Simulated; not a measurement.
**Single-point calculation of Nb₅Sb₄**

System: Nb₅Sb₄ (9 atoms in the cell).
Method: DFT PBE, scalar-relativistic, plane waves, PAW, no spin polarisation.

The structure derives from an entry of the Crystallography Open Database. Figures and captions count atoms from 1; the log counts them from 0 in places.

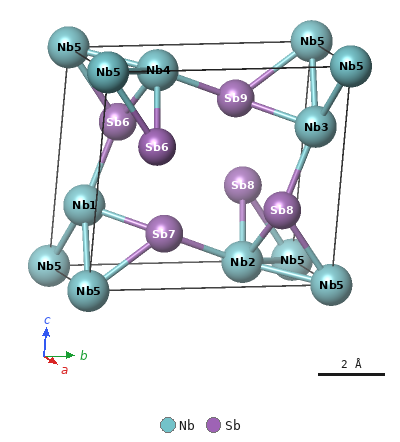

**Figure 1.** The structure (ball-and-stick view of the cell of the calculation, seen slightly off an axis; atoms are numbered from 1 in the order of the input).

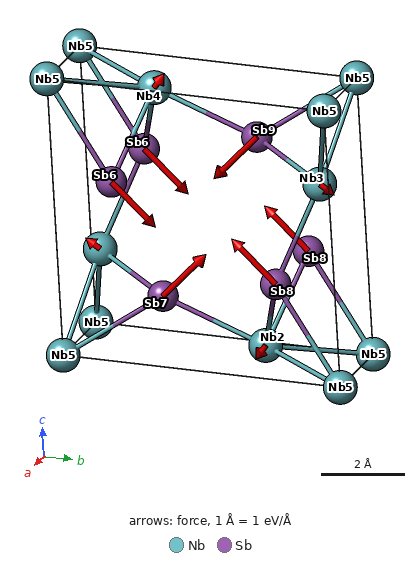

**Figure 2.** Forces on the atoms as red arrows (ball-and-stick view of the cell of the calculation, seen slightly off an axis; atoms are numbered from 1 in the order of the input). The largest act on all 4 Sb atoms (1.55 eV/Å). The geometry is not a stationary point of this energy.

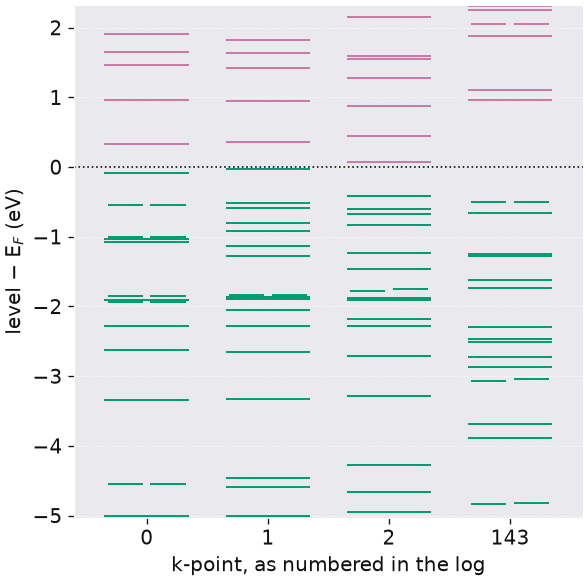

**Figure 3.** Kohn–Sham levels near the Fermi level (dotted) at the few k-points that the log prints; levels within 0.02 eV of each other stand side by side. The system is metallic on the full mesh.

These pictures come from the run below.

**Input file**
```yaml
crystal:
  lattice:
    - [0.0, 0.0, 3.5566]
    - [-5.157, 5.157, 1.7783]
    - [-5.157, -5.157, 1.7783]
  atoms:
    - { symbol: Nb, position: [0.31, 0.07, 0.31] }
    - { symbol: Nb, position: [0.62, 0.69, 0.07] }
    - { symbol: Nb, position: [0.69, 0.93, 0.69] }
    - { symbol: Nb, position: [0.38, 0.31, 0.93] }
    - { symbol: Nb, position: [0.0, 0.0, 0.0] }
    - { symbol: Sb, position: [0.06, 0.22, 0.66] }
    - { symbol: Sb, position: [0.72, 0.34, 0.22] }
    - { symbol: Sb, position: [0.94, 0.78, 0.34] }
    - { symbol: Sb, position: [0.28, 0.66, 0.78] }
basis:
  ecutwfc: 500
  fft_grid_basis: typed
kpoints:
  mp_grid: { grid: [10, 10, 10] }
hamiltonian:
  xc: pbe
scf:
  occupations: { method: gaussian, width: 0.05 }
  n_extra_bands: 9
output:
  forces: true
  stress: false
  eigenvalues: true
  bader: false
  write_density: false
  volumetric_format: npy
  band_densities:
    - { e_range: [-0.25, 0.25] }
    - { e_range: [-1.2, 0.0] }
    - { e_range: [0.0, 1.2] }
    - { e_range: [-5.59, -3.71] }
    - { e_range: [-3.71, -1.86] }
    - { e_range: [-11.45, -8.93] }
  dos:
    e_range: [-30, 8]
    de: 0.02
    method: { smearing: { sigma: 0.03, scheme: gaussian } }
    projected: { site_lists: { Nb: [Nb], Sb: [Sb] } }
checkpoint:
  read: start.run
  write: ck
  compress: false
  write_wavefunctions: false
  write_every: 100000
```

Launch command:
```bash
dft run input.yaml --threads 2 --pin off --max-ram 4096MiB --backend cpu --events-out ev --progress --plain --runs-dir out
```

**What the program printed**
```
scf.n_extra_bands = 9 over 63 filled bands (N_el = 125.0): the run solves 72 bands
Engine: dft, x86_64-unknown-linux-gnu
Pseudopotentials: kind: paw
Pseudopotential: Nb, paw, valence charge 13, recommended cutoff 420 eV (normal), Nb.paw
Pseudopotential: Sb, paw, valence charge 15, recommended cutoff 420 eV (normal), Sb.paw
Functional definition: PBE
  parameter kappa = 0.804
  parameter beta = 0.06672455060314922
  exchange = pbe_x(kappa = kappa, mu = beta*pi^2/3)
  correlation = pbe_c(beta = beta)
Crystal: 9 atoms, lattice volume = 189.173 Å³
Basis set: ecut = 500 eV, 4799 PW (Γ), exchange–correlation on 54×120×120 points (8 copies of the dense FFT grid, shifted against one another)
Bands: 72, of which v1, the nominal top of the filled ones, is band 63 counted from 1 (62 counted from 0)
Symmetry: 8 space group operations
Space group: I4/m (ITA 87), of the structure as read, at distance tolerance 5.7e-5 Å
k-points: 144 of 1000
Non-local potential: Nb, projectors of the file, l = 0: 3, l = 1: 2, l = 2: 2, l = 3: 1
Non-local potential: Sb, projectors of the file, l = 0: 2, l = 1: 2, l = 2: 2, l = 3: 2
PAW form: soft (Blöchl's): semilocal exchange-correlation on the pseudo side does not see the compensation charge
PAW one-centre angular grid: Nb, 590 points (default); XC on 64 Gauss nodes
PAW one-centre angular grid: Sb, 590 points (default); XC on 64 Gauss nodes
Initial density: read from a saved state, or passed on in memory by an earlier SCF of this step, an earlier step, the calling program or the single point that the run made first
Stability of the state it starts from, as read at its close in the unpolarized treatment: not read negative (Ritz values of 1 − χ₀K, real part plus size of imaginary part, from 0.98 to 1.8, by its mixing steps under the symmetry group of the SCF that read it)
Initial wavefunctions: pseudopotential atomic-orbital guess
Functional: x = pbe(κ = 0.804, μ = 0.2195149727645171), c = pbe(β = 0.06672455060314922)
iter 1 solved again at ethr=6.16e-8 eV; its pass at ethr=3.10e-3 eV (dr2=7.70e-5 eV) is discarded
SCF iter   1: F=—  HF=-48701.527007 eV  |F-HF|=—  |Δ(HF+E_count)|=         —  Δρ=6.74e-6  dr2=6.04e-8  ethr=6.16e-8  ⟨swp⟩=4.0  Hψ=68474  notcnv=0
preconditioner: auto → LDOS  [metal: Δε(μ)=0.008 eV  Ē_g=5.367 eV  σ=0.050 eV  W_gap=0.09  n_scr=56 (ndim 8)  ℏωp=18.1 eV  f_vac=0.020  D(μ)=4.86/eV (n_scr^D=28)  β→1.0]
SCF iter   2: F=-48701.527007 eV  HF=-48701.527007 eV  |F-HF|=2.12e-8  |Δ(HF+E_count)|=   1.61e-8  Δρ=2.67e-6  dr2=2.65e-8  ethr=4.83e-11  ⟨swp⟩=9.0  Hψ=46976  notcnv=0
SCF 1 converged in 2 iterations: F = -48701.527007 eV  dr2 = 2.65e-8
  greatest PAW one-centre occupation: 0.998 electrons in one spin orbital (limit 2), on the Nb atom at site 4 (counted from 0), in its partial waves of l = 0
NSCF: frozen V_eff on 124 k-points
SCF converged after 2 iterations
Free energy (F): -48701.527007 eV
Harris-Foulkes:  -48701.527007 eV  (|F-HF|=2.12e-8)
Internal energy: -48701.520926 eV  (E = F + TS)
E sigma→0 (E₀):  -48701.523967 eV
Entropy (-TS):   -0.006081 eV (-0.676 meV/atom)
Fermi energy:    15.104880 eV
--- Per-component energies (eV) ---
  E_band       = -897.263552
  E_kinetic    = 2818.397426
  E_local      = -10312.257089  (includes V_loc(G=0)·N_el)
  E_nonlocal   = 2057.447425
  E_hartree    = 4265.197215
  E_xc         = -1438.579124
  E_vxc        = -1460.012885  (∫ρ·V_xc dr)
  E_paw        = -33678.181006  (= ΣΔE_a)
  E_vpaw       = -2531.229500  (= ΣTr[D̂ρ^β])
  E_aug_tail   = 0.000020  (compensation charges beyond the density's cutoff)
  E_ewald      = -12413.545792
  E_smearing   = -0.006081  (= −TS)
  E_closure    = 0.000000  (closes the sum)
  Σ components = -48701.527007   (vs F -48701.527007, Δ=0.00e0)
--- Forces (eV/Å), atoms counted from 1 ---
  atom   1  Nb     0.08278631    -0.45319951     0.00000000
  atom   2  Nb     0.45319951     0.08278631    -0.00000000
  atom   3  Nb    -0.08278631     0.45319951     0.00000000
  atom   4  Nb    -0.45319951    -0.08278631    -0.00000000
  atom   5  Nb     0.00000000     0.00000000     0.00000000
  atom   6  Sb    -0.01835639     1.55358552    -0.00000000
  atom   7  Sb    -1.55358552    -0.01835639     0.00000000
  atom   8  Sb     0.01835639    -1.55358552     0.00000000
  atom   9  Sb     1.55358552     0.01835639     0.00000000
  max |Σ_I F_I| component: 2.43e-16 eV/Å
--- Band table (eV; the first three rows and the last of 144) ---
  k-point 0: bands = ["-39.7001", "-39.6563", "-39.6563", "-39.6561", "-39.3665", "-16.0248", "-16.0248", "-16.0041", "-15.8860", "-15.8757", "-15.8222", "-15.8222", "-15.8140", "-15.8140", "-15.8103", "-15.7632", "-15.6936", "-15.3140", "-15.3140", "-15.2333", "-13.5302", "-13.5211", "-13.5211", "-13.5208", "-13.5182", "-13.5182", "-13.5174", "-13.5172", "-13.4764", "-13.4710", "-13.4710", "-13.4674", "-13.4596", "-13.4596", "-13.4590", "-13.4581", "-13.4512", "-13.4512", "-13.4409", "-13.4384", "3.6861", "5.1916", "5.1916", "5.8769", "9.5359", "10.1043", "10.5541", "10.5541", "11.7596", "12.4838", "12.8253", "13.1647", "13.1647", "13.1992", "13.2524", "13.2524", "14.0353", "14.0715", "14.1016", "14.1016", "14.5574", "14.5574", "15.0209", "15.4332", "16.0741", "16.5721", "16.7545", "17.0150", "17.5262", "17.6677", "17.8556", "17.8556"]
  k-point 1: bands = ["-39.6997", "-39.6589", "-39.6563", "-39.6540", "-39.3665", "-16.0324", "-16.0243", "-15.9995", "-15.8874", "-15.8745", "-15.8240", "-15.8224", "-15.8140", "-15.8116", "-15.8085", "-15.7639", "-15.6889", "-15.3171", "-15.3140", "-15.2335", "-13.5302", "-13.5218", "-13.5210", "-13.5196", "-13.5186", "-13.5181", "-13.5172", "-13.5167", "-13.4778", "-13.4714", "-13.4690", "-13.4680", "-13.4615", "-13.4598", "-13.4584", "-13.4574", "-13.4518", "-13.4508", "-13.4408", "-13.4385", "3.7127", "5.1329", "5.2079", "5.8664", "9.5642", "10.1049", "10.5206", "10.6388", "11.7747", "12.4564", "12.8245", "13.0477", "13.2156", "13.2373", "13.2718", "13.2753", "13.8315", "13.9702", "14.1932", "14.2966", "14.5116", "14.5889", "15.0740", "15.4660", "16.0490", "16.5214", "16.7362", "16.9218", "17.4304", "17.6047", "17.7523", "17.8576"]
  k-point 2: bands = ["-39.6987", "-39.6617", "-39.6563", "-39.6523", "-39.3664", "-16.0456", "-16.0230", "-15.9946", "-15.8908", "-15.8712", "-15.8270", "-15.8231", "-15.8143", "-15.8056", "-15.8056", "-15.7659", "-15.6764", "-15.3254", "-15.3140", "-15.2340", "-13.5303", "-13.5223", "-13.5209", "-13.5191", "-13.5178", "-13.5178", "-13.5168", "-13.5153", "-13.4799", "-13.4721", "-13.4696", "-13.4650", "-13.4637", "-13.4601", "-13.4590", "-13.4558", "-13.4532", "-13.4499", "-13.4409", "-13.4384", "3.7914", "4.9777", "5.2558", "5.8280", "9.6241", "10.1521", "10.4435", "10.8347", "11.8128", "12.3896", "12.8289", "12.9186", "13.1936", "13.2242", "13.3318", "13.3517", "13.6380", "13.8719", "14.2687", "14.4253", "14.5038", "14.6842", "15.1789", "15.5495", "15.9804", "16.3870", "16.6533", "16.7041", "17.2611", "17.5206", "17.6710", "17.8057"]
  k-point 143: bands = ["-39.6650", "-39.6541", "-39.6541", "-39.6434", "-39.3817", "-16.0981", "-16.0971", "-16.0539", "-15.9885", "-15.9388", "-15.9372", "-15.9206", "-15.9168", "-15.8332", "-15.6940", "-15.6936", "-15.6352", "-15.4075", "-15.4074", "-15.1752", "-13.5245", "-13.5244", "-13.5238", "-13.5196", "-13.4987", "-13.4911", "-13.4862", "-13.4859", "-13.4829", "-13.4624", "-13.4575", "-13.4572", "-13.4543", "-13.4525", "-13.4498", "-13.4447", "-13.4397", "-13.4396", "-13.4391", "-13.4278", "5.6437", "5.9898", "5.9955", "6.1472", "9.6278", "10.2686", "10.2799", "11.2210", "11.4130", "12.0381", "12.0575", "12.2302", "12.3727", "12.5949", "12.6324", "12.8134", "13.3700", "13.4833", "13.8274", "13.8568", "14.4447", "14.5976", "14.6034", "16.0713", "16.2055", "16.9813", "17.1509", "17.1603", "17.3576", "17.4106", "17.4691", "17.4851"]
--- Band densities, each state counted as filled ---
  window                                       electrons  max residual (eV)  cut levels
  e_range: [-0.25, 0.25]                        2.158000             3.9e-4           0
  e_range: [-1.2, 0]                            7.964000             3.7e-6           0
  e_range: [0, 1.2]                             5.700000             3.8e-4           0
  e_range: [-5.59, -3.71]                       8.046000             2.3e-6           0
  e_range: [-3.71, -1.86]                      14.632000             2.3e-6           0
  e_range: [-11.45, -8.93]                      8.000000             2.3e-6           0
```

**Summary**

- outcome: converged
- space group (tolerance 0.01 Å): I4/m (87)
- electrons treated: 125
- free energy: −48701.5270 eV
- Fermi energy: 15.105 eV
- gap on the k-point mesh: none (metallic)
- largest force (length of the vector): 1.554 eV/Å
- hardware: 2 threads of Intel Xeon @ 2.50GHz (Skylake/Cascade Lake), 16 GiB of memory available, shared host
- wall time: 2 min (CPU time 3.9 min)
- peak memory: 2.1 GiB
